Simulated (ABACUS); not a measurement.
**Geometry relaxation, with input and output: Al (part 1 of 2)**

- system: Al (Fm-3m, 1 atom in the cell)
- method: Kohn-Sham DFT of a periodic cell, PBEsol, SPMS ONCV 1.0 PBE, no spin polarisation (ABACUS 3.10.1)

The structure derives from an entry of the Crystallography Open Database.

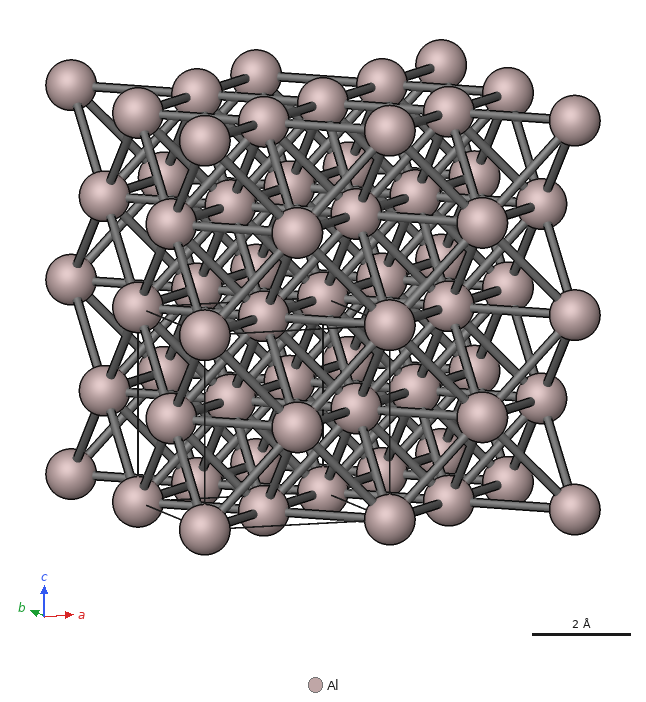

The input geometry (ball-and-stick view of the cell 4 times as large as that of the calculation, set on its symmetry axes, repeated 2 × 2 × 2, seen slightly off an axis). Near neighbours in the crystal (not all of them lie inside the picture): Al has 12 Al at 2.86 Å.

Input:
```python
"""Relaxation by an ASE optimiser with ABACUS as a small file-based calculator."""
import re
import subprocess
import numpy as np
from ase.calculators.calculator import Calculator, all_changes
from ase.filters import FrechetCellFilter
from ase.io import read
from ase.optimize import BFGS
from ase.stress import full_3x3_to_voigt_6_stress
from ase.units import Bohr, GPa

atoms = read("POSCAR")
atoms = atoms[(-atoms.numbers).argsort(kind="stable")]  # ABACUS lists atoms element by element
pseudo = {'Al': '13_Al_3_1.9_1.9_pbe_n_v1.0.upf'}
orbital = {'Al': 'Al_confined-atom_8au_2s2p1d.orb'}
magmoms = None
kmesh = [10, 10, 10]
params = {
    'suffix': 'Al',
    'calculation': 'scf',
    'basis_type': 'lcao',
    'pseudo_dir': './',
    'orbital_dir': './',
    'symmetry': 1,
    'dft_functional': 'pbesol',
    'ecutwfc': 100,
    'pseudo_rcut': 10,
    'nspin': 1,
    'nbands': 6,
    'ks_solver': 'genelpa',
    'smearing_method': 'fd',
    'smearing_sigma': 0.00367493,
    'scf_thr': 1e-07,
    'scf_nmax': 100,
    'mixing_type': 'broyden',
    'mixing_beta': 0.7,
    'cal_force': 1,
    'cal_stress': 1,
    'out_mul': 1,
}


def write_input(atoms):
    symbols = atoms.get_chemical_symbols()
    elements = list(dict.fromkeys(symbols))
    lines = ["ATOMIC_SPECIES"] + [f"{e} {atoms.get_masses()[symbols.index(e)]:.4f} {pseudo[e]}" for e in elements]
    if orbital:
        lines += ["", "NUMERICAL_ORBITAL"] + [orbital[e] for e in elements]
    lines += ["", "LATTICE_CONSTANT", f"{1 / Bohr:.10f}", "", "LATTICE_VECTORS"]
    lines += [" ".join(f"{x:.10f}" for x in v) for v in atoms.cell]
    lines += ["", "ATOMIC_POSITIONS", "Direct"]
    for e in elements:
        lines += ["", e, "0.0", str(symbols.count(e))]
        for i, p in enumerate(atoms.get_scaled_positions(wrap=False)):
            if symbols[i] == e:
                mag = "" if magmoms is None else " mag " + " ".join(str(x) for x in (magmoms[i] if isinstance(magmoms[i], list) else [magmoms[i]]))
                lines.append(" ".join(f"{x:.10f}" for x in p) + " 1 1 1" + mag)
    open("STRU", "w").write("\n".join(lines) + "\n")
    open("KPT", "w").write("K_POINTS\n0\nGamma\n%d %d %d 0 0 0\n" % tuple(kmesh))
    open("INPUT", "w").write("INPUT_PARAMETERS\n" + "".join(f"{k:<20s}{v}\n" for k, v in params.items()))


class Abacus(Calculator):
    implemented_properties = ["energy", "free_energy", "forces", "stress"]

    def calculate(self, atoms=None, properties=("energy",), system_changes=all_changes):
        super().calculate(atoms, properties, system_changes)
        write_input(self.atoms)
        subprocess.run(['mpirun', '-np', '4', 'abacus'], check=True)
        log = open("OUT.Al/running_scf.log").read()
        if "charge density convergence is achieved" not in log:
            raise RuntimeError("SCF not converged")
        rows = lambda title, n: np.array([l.split()[-3:] for l in log.split(title)[-1].split("\n")[2:2 + n]], float)
        energy = float(re.findall(r"FINAL_ETOT_IS (\S+)", log)[-1])
        stress = -rows("TOTAL-STRESS", 3) / 10 * GPa  # ABACUS prints kbar, compression positive
        self.results = dict(energy=energy, free_energy=energy, forces=rows("TOTAL-FORCE", len(self.atoms)), stress=full_3x3_to_voigt_6_stress(stress))


atoms.calc = Abacus()
opt = BFGS(FrechetCellFilter(atoms), logfile="opt.log", trajectory="relax.traj")
print("optimiser converged:", opt.run(fmax=0.03, steps=60))
```

File POSCAR:
```
Al
1.0
    0.0000000000      2.0248050000      2.0248050000
    2.0248050000      0.0000000000      2.0248050000
    2.0248050000      2.0248050000      0.0000000000
Al
1
Direct
    0.0000000000      0.0000000000      0.0000000000
```

File INPUT:
```
INPUT_PARAMETERS
suffix              Al
calculation         scf
basis_type          lcao
pseudo_dir          ./
orbital_dir         ./
symmetry            1
dft_functional      pbesol
ecutwfc             100
pseudo_rcut         10
nspin               1
nbands              6
ks_solver           genelpa
smearing_method     fd
smearing_sigma      0.00367493
scf_thr             1e-07
scf_nmax            100
mixing_type         broyden
mixing_beta         0.7
cal_force           1
cal_stress          1
out_mul             1
```

File STRU:
```
ATOMIC_SPECIES
Al 26.9815 13_Al_3_1.9_1.9_pbe_n_v1.0.upf

NUMERICAL_ORBITAL
Al_confined-atom_8au_2s2p1d.orb

LATTICE_CONSTANT
1.8897261258

LATTICE_VECTORS
-0.0000000000 2.0103745787 2.0103745787
2.0103745787 0.0000000000 2.0103745787
2.0103745787 2.0103745787 0.0000000000

ATOMIC_POSITIONS
Direct

Al
0.0
1
0.0000000000 0.0000000000 -0.0000000000 1 1 1
```

File KPT:
```
K_POINTS
0
Gamma
10 10 10 0 0 0
```

Run as:
```bash
OMP_NUM_THREADS=1 python run_abacus.py > log
```

Log:
```
ABACUS v3.10.1

               Atomic-orbital Based Ab-initio Computation at UStc

 ------------------------------------------------------------------------------------

 READING GENERAL INFORMATION
                           global_out_dir = OUT.Al/
                           global_in_card = INPUT
                               pseudo_dir = ./
                              orbital_dir = ./
                                    DSIZE = 4
                                    GSIZE = 1

 READING UNITCELL INFORMATION
                                    ntype = 1
                  lattice constant (Bohr) = 1.88973
              lattice constant (Angstrom) = 1

 READING ATOM TYPE 1
                               atom label = Al
                      L=0, number of zeta = 2
                      L=1, number of zeta = 2
                      L=2, number of zeta = 1
             number of atom for this type = 1

                        TOTAL ATOM NUMBER = 1
DIRECT COORDINATES
    atom                   x                   y                   z     mag                  vx                  vy                  vz
taud_Al1            0.0000000000        0.0000000000        0.0000000000  0.0000        0.0000000000        0.0000000000        0.0000000000

                          Volume (Bohr^3) = 109.662
                             Volume (A^3) = 16.2503

 Lattice vectors: (Cartesian coordinate: in unit of a_0)
                   -0            +2.01037            +2.01037
             +2.01037                  +0            +2.01037
             +2.01037            +2.01037                  +0
 Reciprocal vectors: (Cartesian coordinate: in unit of 2 pi/a_0)
             -0.24871            +0.24871            +0.24871
             +0.24871            -0.24871            +0.24871
             +0.24871            +0.24871            -0.24871
 The esolver type has been set to : ksdft_lcao

                PAO radial cut off (Bohr) = 10

 Read in pseudopotential file is 13_Al_3_1.9_1.9_pbe_n_v1.0.upf
                     pseudopotential type = NC
          exchange-correlation functional = PBE
                 nonlocal core correction = 1
                        valence electrons = 3
                                     lmax = 2
                           number of zeta = 2
                     number of projectors = 6
                           L of projector = 0
                           L of projector = 0
                           L of projector = 1
                           L of projector = 1
                           L of projector = 2
                           L of projector = 2
 XC functional updated to : pbesol
          exchange-correlation functional = PBESOL
     initial pseudo atomic orbital number = 4

 SETUP THE ELECTRONS NUMBER
            electron number of element Al = 3
      total electron number of element Al = 3
            AUTOSET number of electrons:  = 3
                           occupied bands = 2
                                   NLOCAL = 13
                                   NBANDS = 6
                                   NBANDS = 6
                                   NLOCAL = 13

 SETUP THE PLANE WAVE BASIS
 energy cutoff for charge/potential (unit:Ry) = 400
            fft grid for charge/potential = [ 36, 36, 36 ]
                        fft grid division = [ 3, 3, 3 ]
        big fft grid for charge/potential = [ 12, 12, 12 ]
                                     nbxx = 432
                                     nrxx = 11664

 SETUP PLANE WAVES FOR CHARGE/POTENTIAL
                    number of plane waves = 14841
                         number of sticks = 805

 PARALLEL PW FOR CHARGE/POTENTIAL
     PROC   COLUMNS(POT)             PW
        1            201           3710
        2            201           3711
        3            202           3710
        4            201           3710
 --------------- sum -------------------
        4            805          14841
                            number of |g| = 192
                                  max |g| = 36.1243
                                  min |g| = 0.494853

----------- Double Check Mixing Parameters Begin ------------
mixing_type: broyden
mixing_beta: 0.7
mixing_gg0: 1
mixing_gg0_min: 0.1
mixing_ndim: 8
----------- Double Check Mixing Parameters End ------------

 LATTICE VECTORS: (CARTESIAN COORDINATE: IN UNIT OF A0)
                   -0            +2.01037            +2.01037
             +2.01037                  +0            +2.01037
             +2.01037            +2.01037                  +0
                       right hand lattice = 1
                                   NORM_A = 2.8431
                                   NORM_B = 2.8431
                                   NORM_C = 2.8431
                           ALPHA (DEGREE) = 60
                           BETA  (DEGREE) = 60
                           GAMMA (DEGREE) = 60

 The lattice vectors have been changed (STRU_SIMPLE.cif)

(for optimal symmetric configuration:)
                             BRAVAIS TYPE = 3
                     BRAVAIS LATTICE NAME = 03. Cubic F (face-centered)
                                    ibrav = 3
                                    IBRAV = 3
                                  BRAVAIS = FACE CENTERED CUBIC
                       LATTICE CONSTANT A = 4.02075
Original cell was already a primitive cell.
                        ROTATION MATRICES = 48
              PURE POINT GROUP OPERATIONS = 48
                   SPACE GROUP OPERATIONS = 48
                              POINT GROUP = O_h
               POINT GROUP IN SPACE GROUP = O_h

 SETUP K-POINTS
                                    nspin = 1
                   Input type of k points = Monkhorst-Pack(Gamma)
                                   nkstot = 1000
                       right hand lattice = 1
(for reciprocal lattice: )
                             BRAVAIS TYPE = 2
                     BRAVAIS LATTICE NAME = 02. Cubic I (body-centered)
                                    ibrav = 2
                       right hand lattice = 1
(for k-lattice: )
                             BRAVAIS TYPE = 2
                     BRAVAIS LATTICE NAME = 02. Cubic I (body-centered)
                                    ibrav = 2
                       right hand lattice = 1
                        ROTATION MATRICES = 48
                               nkstot_ibz = 47
K-POINTS REDUCTION ACCORDING TO SYMMETRY
     IBZ    DIRECT_X    DIRECT_Y    DIRECT_Z  WEIGHT  ibz2bz
       1  0.00000000  0.00000000  0.00000000  0.0010       0
       2  0.10000000  0.10000000  0.10000000  0.0080       1
       3  0.20000000  0.20000000  0.20000000  0.0080       2
       4  0.30000000  0.30000000  0.30000000  0.0080       3
       5  0.40000000  0.40000000  0.40000000  0.0080       4
       6  0.50000000  0.50000000  0.50000000  0.0040       5
       7  0.10000000  0.10000000  0.00000000  0.0060      11
       8  0.20000000  0.20000000  0.10000000  0.0240      12
       9  0.30000000  0.30000000  0.20000000  0.0240      13
      10  0.40000000  0.40000000  0.30000000  0.0240      14
      11  0.50000000  0.50000000  0.40000000  0.0240      15
      12  0.50000000  0.40000000  0.40000000  0.0240      16
      13  0.40000000  0.30000000  0.30000000  0.0240      17
      14  0.30000000  0.20000000  0.20000000  0.0240      18
      15  0.10000000  0.10000000  0.20000000  0.0120      19
      16  0.20000000  0.20000000  0.00000000  0.0060      22
      17  0.30000000  0.30000000  0.10000000  0.0240      23
      18  0.40000000  0.40000000  0.20000000  0.0240      24
      19  0.50000000  0.50000000  0.30000000  0.0240      25
      20 -0.40000000  0.40000000  0.40000000  0.0240      26
      21  0.50000000  0.30000000  0.30000000  0.0240      27
      22  0.40000000  0.20000000  0.20000000  0.0120      28
      23  0.30000000  0.30000000  0.00000000  0.0060      33
      24  0.40000000  0.40000000  0.10000000  0.0240      34
      25  0.50000000  0.50000000  0.20000000  0.0240      35
      26 -0.30000000  0.40000000  0.40000000  0.0240      36
      27 -0.40000000  0.30000000  0.30000000  0.0120      37
      28  0.40000000  0.40000000  0.00000000  0.0060      44
      29  0.50000000  0.50000000  0.10000000  0.0240      45
      30 -0.20000000  0.40000000  0.40000000  0.0120      46
[... 17 further k points ...]

                               nkstot now = 47
[... K-POINTS DIRECT COORDINATES: 47 rows ...]

           k-point number in this process = 47
       minimum distributed K point number = 47
[... stars of the k points ...]

[... K-POINTS CARTESIAN COORDINATES: 47 rows ...]

[... K-POINTS DIRECT COORDINATES: 47 rows ...]

 SETUP PLANE WAVES FOR WAVE FUNCTIONS
     energy cutoff for wavefunc (unit:Ry) = 100
              fft grid for wave functions = [ 36, 36, 36 ]
                    number of plane waves = 2637
                         number of sticks = 253

 PARALLEL PW FOR WAVE FUNCTIONS
     PROC   COLUMNS(POT)             PW
        1             63            659
        2             63            659
        3             63            659
        4             64            660
 --------------- sum -------------------
        4            253           2637

 SET NONLOCAL PSEUDOPOTENTIAL PROJECTORS
 max number of nonlocal projetors among all species is 6

 -------------------------------------------
 SELF-CONSISTENT
 -------------------------------------------
```
